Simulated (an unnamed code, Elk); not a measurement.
**CdF2 (model structure): what the settings do to the optical spectrum**

Aim: to see which settings the spectrum of CdF2 (model structure) depends on. The structure is a model built here, which may or may not match a known phase. The cell is first relaxed with the unnamed code.

Program: Elk 11.2.3 (patched build). Level of theory: DFT, PBE, all-electron APW+lo, Dirac cores, scalar-relativistic bands, independent-particle optical response without local fields. Results are calculated unless marked as measured.

**1. The structure**

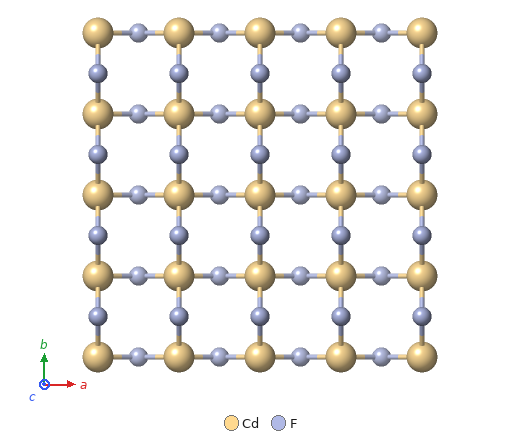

Start, viewed from above; cadmium orange, fluorine light blue. 4×4×1 cells are drawn. Some periodic images of atoms are drawn too.

The cell holds 3 atoms: 1 Cd and 2 F. Its edges and angles: a = 3.128 Å, b = 3.128 Å, c = 28.211 Å, α = 90.0°, β = 90.0°, γ = 90.0°. All Cl replaced by F in a single layer of CdCl2. Vacuum lies along c. The height across the vacuum is the one that the program set for its solve, not the one typed.

Structure file:

```cif
data_structure
_symmetry_space_group_name_H-M 'P 1'
_symmetry_Int_Tables_number 1
_cell_length_a 3.1281
_cell_length_b 3.1281
_cell_length_c 28.2114
_cell_angle_alpha 90.000
_cell_angle_beta 90.000
_cell_angle_gamma 90.000
_cell_volume 276.05
loop_
_atom_site_label
_atom_site_type_symbol
_atom_site_fract_x
_atom_site_fract_y
_atom_site_fract_z
_atom_site_occupancy
Cd1 Cd 0.00000 0.00000 0.33453 1
F2 F 0.50000 0.00000 0.29543 1
F3 F 0.00000 0.50000 0.37362 1
```

**2. Relaxation**

Spectra hang on bond lengths, so the cell is first brought to its minimum.

This step: DFT, PBE, plane-wave PAW, default files, scalar-relativistic, relaxation (unnamed code).

The input, input.yaml:

```yaml
crystal:
  lattice:
    - [3.12810118, 0.0, 0.0]
    - [0.0, 3.12810118, 0.0]
    - [0.0, 0.0, 18.87485745]
  atoms:
    - { symbol: Cd, position: [0.0, 0.0, 0.5] }
    - { symbol: F, position: [0.5, 0.0, 0.44157016] }
    - { symbol: F, position: [0.0, 0.5, 0.55842984] }
  periodic: [true, true, false]
kpoints:
  mp_grid: { grid: [7, 7, 1] }
scf:
  occupations: { method: fermi_dirac, width: 0.05 }
hamiltonian:
  xc: pbe
output:
  forces: true
  stress: true
relax:
  f_tol: 0.02
  max_steps: 50
  cell: {}
```

The run is started by

```bash
$ dft run input.yaml --threads 4 --pin off --max-ram 8192MiB --backend cpu --events-out ev --progress --plain --runs-dir out
```

Numbers of over 12 decimals in the logs are rounded to 6 here.

Log:

```text
[...]
--- Relaxed structure (13 steps of the walk, 13 accepted, 4 SCFs on fresh bases) ---
  F+E_penalty+E_count = -9871.50708516 eV   max|allowed force component| = 1.376e-3 eV/Å   (the final SCF, on the basis selected at the relaxed cell)
  cell:  # Å, volume = 420.7503 Å³
    - [3.861888, 0, 0]
    - [0, 3.861888, 0.0]
    - [0, 0.0, 28.211420]
  atoms:
    - { symbol: Cd, position: [0, 0, 0.334525] }
    - { symbol: F, position: [0.500000, 0, 0.301332] }
    - { symbol: F, position: [0, 0.500000, 0.367718] }
[key lines of the parts left out:]
SCF converged after 6 iterations
Free energy (F): -9871.507085 eV
Fermi energy:    -6.473572 eV
P = ½ c Tr σ = 0.0129 N/m
```

Run time: 23 s. Hardware: 4 threads of Arm Neoverse V2, shared host; peak memory 0.64 GiB; 84 s of CPU time.

With the open boundary the program solves in a cell lengthened to 28.2 Å along the normal; volumes below are of that cell.

The steps of the relaxation:

```
step  energy less that of the first step (eV)  largest force component (eV/Å)  volume (Å³)
   1                                   0.0000                          4.5251       276.05
   2                                  -1.4026                          1.2588       303.74
   3                                  -1.6333                          0.3303       326.29
   4                                  -1.6527                          0.0777       342.06
   5                                  -1.6558                          0.0499       339.14
   6                                  -1.6564                          0.0001       338.69
  7*                                  -1.8131                          0.0069       338.69
   8                                  -1.8888                          0.0023       359.68
   9                                  -1.9148                          0.0601       391.02
  10                                  -1.9150                          0.0193       391.43
  11                                  -1.9149                          0.0002       391.59
 12*                                  -1.9861                          0.0001       391.59
  13                                  -1.9943                          0.0237       413.59
  14                                  -1.9924                          0.0004       417.28
 15*                                  -2.0088                          0.0003       417.28
  16                                  -2.0078                          0.0014       420.75
 17*                                  -2.0093                          0.0014       420.75
```

Relaxation steps marked * repeat the geometry before them on a plane-wave basis chosen anew for their cell, so energy and pressure can jump there.

The run keeps the 8 symmetry operations that it works with, so distortions that break them were not tested.

```
cell as run  before  after   change
      a (Å)   3.128  3.862  +23.5 %
      b (Å)   3.128  3.862  +23.5 %
```

The atoms that moved most (Å, along periodic axes as changes of fractional coordinates times the final cell, across vacuum about the mean position):

```
atom     dx     dy      dz  length
  F3  0.000  0.000  -0.166   0.166
  F2  0.000  0.000   0.166   0.166
```

Final coordinates:

```
Cd F
1.0
     3.86189    0.00000    0.00000
     0.00000    3.86189    0.00000
     0.00000    0.00000   28.21142
Cd F
1 2
Cartesian
  0.0000 0.0000 9.4374
  1.9309 0.0000 8.5010
  0.0000 1.9309 10.3738
```

The relaxation ends with a largest force component of 0.0014 eV/Å.

**3. Ground state**

First the ground state: is it a metal or has it a gap?

This step: DFT, PBE, all-electron APW+lo, Dirac cores, scalar-relativistic bands, ground state (Elk 11.2.3 (patched build)).

The cell differs from the one that the last finished run ended in (c 28.211 → 18.875 Å).

The input, elk.in:

```
tasks
  0
  120

xctype
  20

nempty
  30

lorbcnd
  .true.

rgkmax
  7.0

swidth
  0.0018375

maxscl
  100

epsengy
  1e-05

sppath
  './'

avec
  7.297911556150 0.000000000000 0.000000000000
  0.000000000000 7.297911556150 0.000000000000
  0.000000000000 0.000000000000 35.668311221852

atoms
  2
  'Cd.in'
  1
  1.000000000000 0.000000000000 0.500000000000   0.000 0.000 0.000
  'F.in'
  2
  0.500000000000 0.000000000000 0.450388090700   0.000 0.000 0.000
  0.000000000000 0.500000000000 0.549611909300   0.000 0.000 0.000

ngridk
  15 15 1
```

The run is started by

```bash
$ OMP_NUM_THREADS=4 elk
```

Log:

```text
┌─────────────────────────┐
│ Elk code version 11.2.3 │
└─────────────────────────┘

All units are atomic (Hartree, Bohr, etc.)

┌─────────────────────────────────────────────────┐
│ Ground-state run starting from atomic densities │
└─────────────────────────────────────────────────┘

Lattice vectors :
   7.297911556       0.000000000       0.000000000
   0.000000000       7.297911556       0.000000000
   0.000000000       0.000000000       35.66831122

Reciprocal lattice vectors :
  0.8609566256       0.000000000       0.000000000
[...]
species : 2 (F)
   atom 1                    :    8.529908968     ( -0.2834958726E-06)
   atom 2                    :    8.529908968     ( -0.2834958726E-06)
 total in muffin-tins        :    62.88044025
 total calculated charge     :    65.99829721
 total charge                :    66.00000000
 error                       :   0.1702794327E-02

┌──────────────────────────────┐
│ Self-consistent loop stopped │
└──────────────────────────────┘

Warning : core states of species 1 leak from the muffin-tin :   0.1449632209E-02

Warning : the occupied levels lie far from the species files' linearisation energy :   0.5155588832

Wrote STATE.OUT
[key lines of the parts left out:]
total energy                :     -5795.8471684675
```

This step gave:

| Property | Result |
| --- | --- |
| total energy | -5796 Ha |
| Fermi energy | -6.065 eV |
| DOS at the Fermi level | 2.00e-9 states/eV/cell |
| gap on the k-mesh | 3.828 eV |
| direct gap on the mesh | 3.959 eV |

There is a gap, 3.83 eV on this mesh (points off the mesh can give less), so no carriers' term is needed.

**4. Independent particles**

With the density converged, the vertical transitions are summed over the zone.

This step: DFT, PBE, all-electron APW+lo, Dirac cores, scalar-relativistic bands, independent-particle optical response without local fields (Elk 11.2.3 (patched build)).

elk.in, as its differences from that of step 3:

```diff
@@ -1,4 +1,7 @@
 tasks
-  0
-  120
+  121
+
+optcomp
+  1 1
+  3 3
 
@@ -17,9 +20,7 @@
 swidth
-  0.0018375
+  0.0073499
 
-maxscl
-  100
-
-epsengy
-  1e-05
+wplot
+  400 100 0
+  0.0 0.55124
```

The run is started by

```bash
$ OMP_NUM_THREADS=4 elk
```

Log:

```text
┌─────────────────────────────────┐
│ Elk code version 11.2.3 started │
└─────────────────────────────────┘

Info(readinput): the functional depends on the density's gradient
 muffin-tin radial points multiplied by    2.00000
 (not where nrmtscf is given)

┌────────────────────┐
│ Current task : 121 │
└────────────────────┘
Info(checkmt): changed muffin-tin radius of species 1 (Cd) from   2.6000 to   2.2639
Info(checkmt): changed muffin-tin radius of species 2 (F) from   2.0000 to   1.7415

Info(findsymcrys): atomic basis shift (lattice) :
   0.000000000       0.000000000      0.5000000000
See GEOMETRY.OUT for new atomic positions

Info(dielectric):
 dielectric tensor written to EPSILON_ij.OUT
 optical conductivity written to SIGMA_ij.OUT
 for components
  i = 1, j = 1
  i = 3, j = 3

┌──────────────────┐
│ Elk code stopped │
└──────────────────┘
```

This step gave:

```
static polarisability along x : 0.4156 Å
strongest absorbance peak     : 13.90 eV
peak absorbance               : 3.473 %
```

The absorbance of the free sheet, E ∥ x has structure finer than the step of the table below, so its rows give means over 1 eV, whole bins alone (the curve runs from 0 to 15.0 eV). Peaks (eV: height): 6.8: 1.55, 10.0: 2.95, 13.9: 3.47.

Values under the direct gap are tails of Lorentzian lines. Table of absorbance of the free sheet, E ∥ x by photon energy; means over each step:

```
photon energy (eV)  absorbance of the free sheet, E ∥ x (%)
                 1                                  0.00224
                 2                                   0.0109
                 3                                   0.0468
                 4                                    0.572
                 5                                     1.13
                 6                                     1.31
                 7                                     1.44
                 8                                     1.25
                 9                                     1.95
                10                                     2.84
                11                                     2.65
                12                                     2.52
                13                                     2.80
                14                                     3.23
```

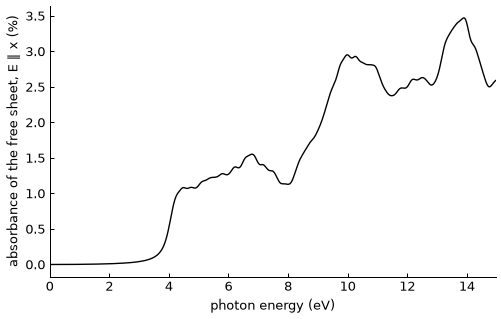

Absorbance of the free sheet, E ∥ x against photon energy.

**5. RPA with local fields**

Local fields let the induced charge screen the field inside the cell, which as a rule lowers ε, most along directions where the density is uneven.

This step: DFT, PBE, all-electron APW+lo, Dirac cores, scalar-relativistic bands, RPA, optical limit (Elk 11.2.3 (patched build)).

elk.in, as its differences from that of step 4:

```diff
@@ -1,3 +1,9 @@
 tasks
-  121
+  320
+
+fxctype
+  1
+
+gmaxrf
+  2.2
```

The run is started by

```bash
$ OMP_NUM_THREADS=4 elk
```

Log:

```text

```

The run was cut off at its time limit.

**6. Loss at finite momentum**

The inverse dielectric function at finite momentum is what electrons and inelastic X-rays measure.

This step: DFT, PBE, all-electron APW+lo, Dirac cores, scalar-relativistic bands, RPA, finite momentum transfer (Elk 11.2.3 (patched build)).

elk.in, as its differences from that of step 5:

```diff
@@ -9,5 +9,4 @@
 
-optcomp
-  1 1
-  3 3
+vecql
+  0.266666666667 0.000000000000 0.000000000000
 
@@ -30,3 +29,3 @@
   400 100 0
-  0.0 0.55124
+  0.0 1.10248
```

The run is started by

```bash
$ OMP_NUM_THREADS=4 elk
```

Log:

```text

```

The run was cut off at its time limit.

**7. Results**

```
static polarisability along x : 0.416 Å
strongest absorbance peak     : 13.9 eV
peak absorbance               : 3.47 %
```

What this shows: In the base run the highest peak of the absorbance is 3.5 % of normally incident light, at 13.90 eV (E ∥ x, up to 15 eV). Excitons and phonon-assisted transitions are missing, and so are local fields; PBE gaps are as a rule too small, which pulls the onset down and the polarisability up. The sum runs over mesh points, so small or evenly spaced maxima can still be ripples of the mesh. In the base run the cell is 18.9 Å high, and the in-plane polarisability is (ε − 1) times that height over 4π; a run in another cell uses its own height. Besides steps told in other documents, this task had 3 steps that ran out of time; those not told in a step above aren't shown.

[Machine, clock and banner lines and Python warnings are left out of the logs.]

[Logs are printed without paths, hosts, clocks, repeated set-up lines and the standing remarks that a program may print on its own settings, such as how far it seeks lower states.]

[Hosts, paths, dates, database ids (printed as entryN), source tags and the programs' standing remarks are cut or masked in the printed files.]
